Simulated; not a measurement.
# Atoms in TiAg

TiAg (space group P4/nmm, No. 129), with a = 2.867 Å and c = 8.079 Å. This is the relaxed structure, by PBEsol.

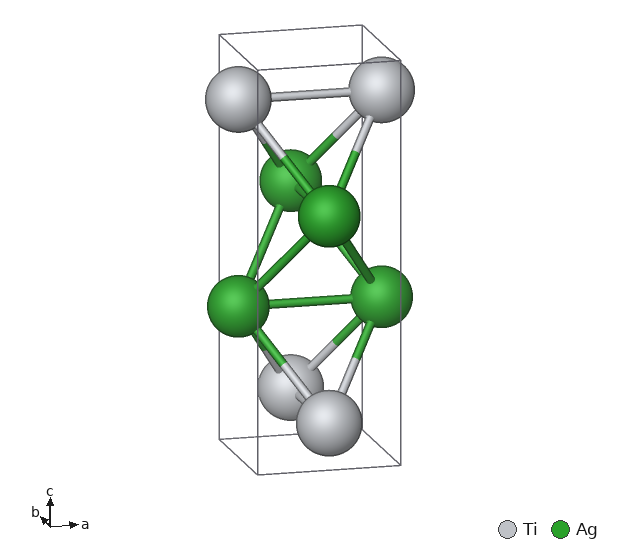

The frame is the conventional cell.

Each Ti has eight Ti and four Ag neighbours, four at 2.76 Å and eight at 2.87–2.90 Å, at the corners of a cuboctahedron. Each Ag has eight Ag and four Ti neighbours, 2.87–2.90 Å away, at the corners of a cuboctahedron.

The conventional cell holds 2 formula units in 66.4 Å³, which makes a density of 7.79 g/cm³. The run says nothing on whether this crystal structure is the stable one.

Cost of the run (cell relaxation, PBEsol, TiAg, 4 atoms, k-mesh 13×13×5, cutoff 420 eV): 43 s of wall time on 1 thread of Arm Neoverse V2, shared host.
